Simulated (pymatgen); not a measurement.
# Ti₆Ge₅: X-ray and neutron lines compared

Ti₆Ge₅ in the orthorhombic space group Immm, a = 5.415 Å, b = 8.419 Å and c = 16.001 Å (computed by DFT). Both patterns were computed from this one structure by kinematic theory, for Co Kα₁ radiation (1.7890 Å) and neutrons of 2.52 Å (nuclear scattering alone). The axis Q = 4π sin θ/λ doesn’t depend on the wavelength, so lines of the same planes stand at the same place.

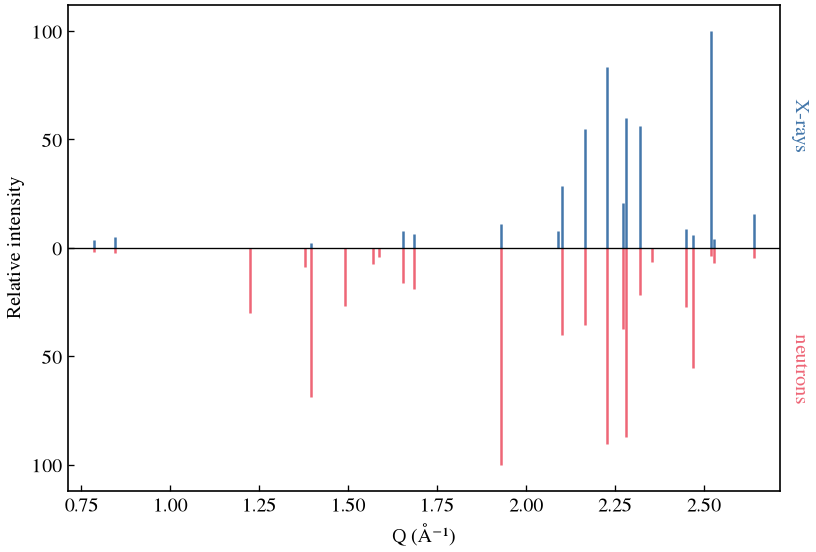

In the range that both cover, (130) (d = 2.491 Å) is the strongest line with X-rays and (121) (d = 3.254 Å) with neutrons. (121) goes from 11 % with X-rays to 100 % with neutrons. (130) goes from 100 % with X-rays to 4 % with neutrons. X-rays scatter from electrons, so Ge with 32 of them outweighs Ti with 22, and the atoms' scattering falls off towards high Q. Neutrons scatter from nuclei, without such a fall-off, and with scattering lengths that have nothing to do with the number of electrons: 8.2 fm for Ge and −3.4 fm for Ti. The negative sign of Ti means a phase opposite to that of the other nuclei. Both patterns are scaled to their strongest line in the range shown; lines under about 0.5 % are missing. The run says nothing on whether this crystal structure is the stable one.

What the underlying runs cost (pymatgen, Ti6Ge5), all on 1 thread of Arm Neoverse V1, shared host:

| run | wall time |
| --- | --- |
| X-ray powder pattern | 1.5 s |
| neutron powder pattern | 1.5 s |
